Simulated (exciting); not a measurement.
**Core excitons at the Cl K edge of TlClO3**

Wanted: the near-edge spectrum and the bound core excitons at the Cl K edge of TlClO3.

Main program and level: exciting sodium; X-ray absorption, core-level Bethe-Salpeter equation, exchange and statically screened direct term, Tamm-Dancoff, all-electron LAPW+lo LDA.

## 1. Starting point

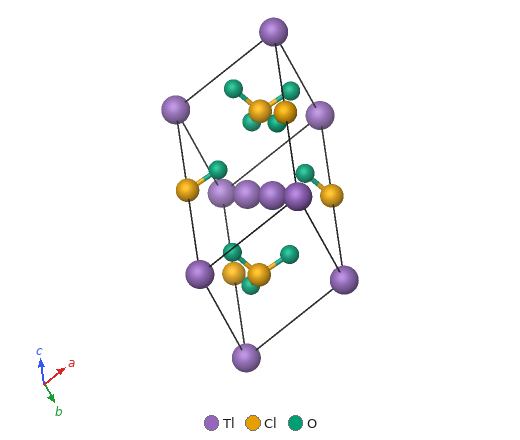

The cell as given, from a free direction (thallium purple, chlorine orange, oxygen teal). This picture shows the conventional cell, with its axes. Bonds to atoms that aren't drawn are left out. Some periodic images of atoms are drawn too.

Structure file:

```xyz
5
Lattice="3.0582 1.7656 2.9086 -3.0582 1.7656 2.9086 0.0000 -3.5313 2.9086" Properties=species:S:1:pos:R:3 pbc="T T T"
Tl    0.0000    0.0000    8.7201
Cl    0.0000    0.0000    4.4603
O    -1.2135    0.7006    5.0304
O     0.0000   -1.4013    5.0304
O     1.2135    0.7006    5.0304
```

Differences between curves are given as r.m.s. difference over r.m.s. height.

## 2. The self-consistent potential

The species files are the program's own, with muffin-tin radii set in the input.

Input file input.xml:

```
<input>
  <title>TlClO3</title>
  <structure speciespath="." autormt="false" epslat="1.0e-5">
    <crystal>
      <basevect>5.7791373111 3.3365864824 5.4964561106</basevect>
      <basevect>-5.7791373111 3.3365864824 5.4964561106</basevect>
      <basevect>0.0000000000 -6.6731729645 5.4964561106</basevect>
    </crystal>
    <species speciesfile="Tl.xml" rmt="2.010">
      <atom coord="0.9993440000 0.9993440000 0.9993440000"/>
    </species>
    <species speciesfile="Cl.xml" rmt="1.387">
      <atom coord="0.5111580000 0.5111580000 0.5111580000"/>
    </species>
    <species speciesfile="O.xml" rmt="1.387">
      <atom coord="0.4442280000 0.8410420000 0.4442280000"/>
      <atom coord="0.4442280000 0.4442280000 0.8410420000"/>
      <atom coord="0.8410420000 0.4442280000 0.4442280000"/>
    </species>
  </structure>
  <groundstate do="fromscratch" xctype="LDA_PW" ngridk="3 3 3" rgkmax="7" gmaxvr="14" nempty="8" swidth="0.001" maxscl="100" epsengy="1e-5"/>
</input>
```

Run with:

```sh
$ OMP_NUM_THREADS=1 mpirun -n 2 exciting
```

Output:

```text
EXCITING SODIUM started
********************************************************************************
* Ground-state run starting from atomic densities                              *
********************************************************************************
+ Starting initialization                                                      +
 Lattice vectors (cartesian) :
      5.7791373111      3.3365864824      5.4964561106
     -5.7791373111      3.3365864824      5.4964561106
      0.0000000000     -6.6731729645      5.4964561106
 Reciprocal lattice vectors (cartesian) :
      0.5436092767      0.3138529622      0.3810446332
     -0.5436092767      0.3138529622      0.3810446332
      0.0000000000     -0.6277059245      0.3810446332
 Unit cell volume                           :     635.9155050136
 Brillouin zone volume                      :       0.3900678809
 Species :    1 (Tl)
     parameters loaded from                 :    Tl.xml
     name                                   :    thallium
     nuclear charge                         :     -81.00000000
     electronic charge                      :      81.00000000
     atomic mass                            :  372567.96410000
     muffin-tin radius                      :       2.01000000
     # of radial points in muffin-tin       :     600
     atomic positions (lattice) :
       1 :   0.00000000  0.00000000  0.00000000
 Species :    2 (Cl)
     parameters loaded from                 :    Cl.xml
     name                                   :    chlorine
     nuclear charge                         :     -17.00000000
     electronic charge                      :      17.00000000
     atomic mass                            :   64626.31859000
     muffin-tin radius                      :       1.38700000
     # of radial points in muffin-tin       :     300
     atomic positions (lattice) :
       1 :   0.51181400  0.51181400  0.51181400
 Species :    3 (O)
     parameters loaded from                 :    O.xml
     name                                   :    oxygen
     nuclear charge                         :      -8.00000000
     electronic charge                      :       8.00000000
     atomic mass                            :   29165.12203000
     muffin-tin radius                      :       1.38700000
     # of radial points in muffin-tin       :     250
     atomic positions (lattice) :
       1 :   0.44488400  0.84169800  0.44488400
       2 :   0.44488400  0.44488400  0.84169800
       3 :   0.84169800  0.44488400  0.44488400
 Total number of atoms per unit cell        :       5
 Spin treatment                             :    spin-unpolarised
 Number of Bravais lattice symmetries       :      12
 Number of crystal symmetries               :       6
 k-point grid                               :       3    3    3
 Total number of k-points                   :      10
 k-point set is reduced with crystal symmetries
 R^MT_min * |G+k|_max (rgkmax)              :       7.00000000
 Species with R^MT_min                      :       2 (Cl)
 Maximum |G+k| for APW functions            :       5.04686373
 Maximum |G| for potential and density      :      14.00000000
 G-vector grid sizes                        :      40    40    40
 Total number of G-vectors                  :   29473
 Maximum angular momentum used for
     APW functions                          :       8
     computing H and O matrix elements      :       8
     potential and density                  :       8
     inner part of muffin-tin               :       2
 Total nuclear charge                       :    -122.00000000
 Total electronic charge                    :     122.00000000
 Total core charge                          :      78.00000000
 Total valence charge                       :      44.00000000
 Number of empty states                     :       8
 Total number of valence states             :      31
 Maximum Hamiltonian size                   :    1422
 Maximum number of plane-waves              :    1389
 Total number of local-orbitals             :      33
 Exchange-correlation type                  :       3
     Perdew-Wang, Phys. Rev. B 45, 13244 (1992)
 Smearing scheme                            :    Gaussian
 Smearing width                             :       0.00100000
 Using multisecant Broyden potential mixing
+ Ending initialization                                                        +
********************************************************************************
* Groundstate module started                                                   *
********************************************************************************
 Output level for this task is set to normal
+ Self-consistent loop started                                                 +
 Density and potential initialised from atomic data
+ SCF iteration number :    1                                                  +
 Total energy                               :    -20952.61351665
 _______________________________________________________________
 Fermi energy                               :         0.11552899
 Kinetic energy                             :     24188.24698766
 Coulomb energy                             :    -44718.63577278
 Exchange energy                            :      -410.67184585
 Correlation energy                         :       -11.55288568
 DOS at Fermi energy (states/Ha/cell)       :         0.00000000
 Electron charges :
     core                                   :        78.00000000
     core leakage                           :         0.01043007
     valence                                :        44.00000000
     interstitial                           :        11.96733817
     charge in muffin-tin spheres :
                  atom     1    Tl          :        77.25847616
                  atom     2    Cl          :        12.09889978
                  atom     3     O          :         6.89176197
                  atom     4     O          :         6.89176197
                  atom     5     O          :         6.89176197
     total charge in muffin-tins            :       110.03266183
     total charge                           :       122.00000000
 Estimated fundamental gap                  :         0.20305174
        valence-band maximum at   10      0.6667  0.6667  0.6667
     conduction-band minimum at    7      0.3333  0.3333  0.3333
[... further iterations ...]
| Convergence targets achieved. Performing final SCF iteration                 +
 Total energy                               :    -20962.02021976
 _______________________________________________________________
 Fermi energy                               :         0.13228462
 Kinetic energy                             :     24180.02968639
 Coulomb energy                             :    -44720.24996612
 Exchange energy                            :      -410.26759137
 Correlation energy                         :       -11.53234866
 DOS at Fermi energy (states/Ha/cell)       :         0.00000000
 Electron charges :
     core                                   :        78.00000000
     core leakage                           :         0.01014988
     valence                                :        44.00000000
     interstitial                           :        12.76657009
     charge in muffin-tin spheres :
                  atom     1    Tl          :        77.35523833
                  atom     2    Cl          :        12.49507413
                  atom     3     O          :         6.46103915
                  atom     4     O          :         6.46103915
                  atom     5     O          :         6.46103915
     total charge in muffin-tins            :       109.23342991
     total charge                           :       122.00000000
 Estimated fundamental gap                  :         0.15984118
        valence-band maximum at    7      0.3333  0.3333  0.3333
     conduction-band minimum at    7      0.3333  0.3333  0.3333
+ Self-consistent loop stopped                                                 +
 STATE.OUT is written
********************************************************************************
* Groundstate module stopped                                                   *
********************************************************************************
 Total time spent (seconds)                 :       404.98
| EXCITING SODIUM stopped                                                      =
```

Run time: 6.8 min. Hardware: 2 MPI ranks of Arm Neoverse V1, shared host.

The mesh shows a gap of 4.35 eV. Core levels (Dirac, from the valence top):

```tsv
atom	level	energy (eV)
Cl	1s1/2	-2740.2
Cl	2s1/2	-249.2
Cl	2p1/2	-190.4
Cl	2p3/2	-188.7
```

## 3. A richer basis for the empty states

Each species file gets more local orbitals, built from u and its energy derivative at 0.15 Ha and u at 0.9 Ha.

input.xml is that of step 2.

Input file SPECIES.xml, added lines:

```
<lo l="L">  <!-- L = 0, 1, 2, and 3 from Cs on -->
  <wf matchingOrder="0" trialEnergy="0.1500" searchE="false"/>
  <wf matchingOrder="1" trialEnergy="0.1500" searchE="false"/>
  <wf matchingOrder="0" trialEnergy="0.9000" searchE="false"/>
</lo>
```

Run with:

```sh
$ OMP_NUM_THREADS=1 mpirun -n 2 exciting
```

Output:

```text
EXCITING SODIUM started
********************************************************************************
* Ground-state run starting from atomic densities                              *
********************************************************************************
+ Starting initialization                                                      +
[... lattice and species ...]
 Spin treatment                             :    spin-unpolarised
 Number of Bravais lattice symmetries       :      12
 Number of crystal symmetries               :       6
 k-point grid                               :       3    3    3
 Total number of k-points                   :      10
 k-point set is reduced with crystal symmetries
 R^MT_min * |G+k|_max (rgkmax)              :       7.00000000
 Species with R^MT_min                      :       2 (Cl)
 Maximum |G+k| for APW functions            :       5.04686373
 Maximum |G| for potential and density      :      14.00000000
 G-vector grid sizes                        :      40    40    40
 Total number of G-vectors                  :   29473
 Maximum angular momentum used for
     APW functions                          :       8
     computing H and O matrix elements      :       8
     potential and density                  :       8
     inner part of muffin-tin               :       2
 Total nuclear charge                       :    -122.00000000
 Total electronic charge                    :     122.00000000
 Total core charge                          :      78.00000000
 Total valence charge                       :      44.00000000
 Number of empty states                     :       8
 Total number of valence states             :      31
 Maximum Hamiltonian size                   :    1474
 Maximum number of plane-waves              :    1389
 Total number of local-orbitals             :      85
 Exchange-correlation type                  :       3
     Perdew-Wang, Phys. Rev. B 45, 13244 (1992)
 Smearing scheme                            :    Gaussian
 Smearing width                             :       0.00100000
 Using multisecant Broyden potential mixing
+ Ending initialization                                                        +
********************************************************************************
* Groundstate module started                                                   *
********************************************************************************
 Output level for this task is set to normal
+ Self-consistent loop started                                                 +
 Density and potential initialised from atomic data
+ SCF iteration number :    1                                                  +
 Total energy                               :    -20952.77590796
 _______________________________________________________________
 Fermi energy                               :         0.11549436
 Kinetic energy                             :     24188.47255738
 Coulomb energy                             :    -44719.00069667
 Exchange energy                            :      -410.69438142
 Correlation energy                         :       -11.55338725
 DOS at Fermi energy (states/Ha/cell)       :         0.00000000
 Electron charges :
     core                                   :        78.00000000
     core leakage                           :         0.01043007
     valence                                :        44.00000000
     interstitial                           :        11.97131059
     charge in muffin-tin spheres :
                  atom     1    Tl          :        77.25841054
                  atom     2    Cl          :        12.09918170
                  atom     3     O          :         6.89036573
                  atom     4     O          :         6.89036573
                  atom     5     O          :         6.89036573
     total charge in muffin-tins            :       110.02868941
     total charge                           :       122.00000000
 Estimated fundamental gap                  :         0.20306092
        valence-band maximum at   10      0.6667  0.6667  0.6667
     conduction-band minimum at    7      0.3333  0.3333  0.3333
[... further iterations ...]
+ SCF iteration number :   42                                                  +
[key lines of the parts left out:]
Total energy                               :    -20962.02275550
Fermi energy                               :         0.13260719
```

The job ended after 15 min (2 MPI ranks).

The run was cut off at its time limit.

(Continued in part 2 of 3.)

[Banner, clock and machine lines of the logs are left out without a mark of their own.]

[Logs are printed without paths, hosts, clocks, repeated set-up lines and the standing remarks that a program may print on its own settings, such as how far it seeks lower states.]

[Hosts, paths, dates, database ids (printed as entryN), source tags and the programs' standing remarks are cut or masked in the printed files.]
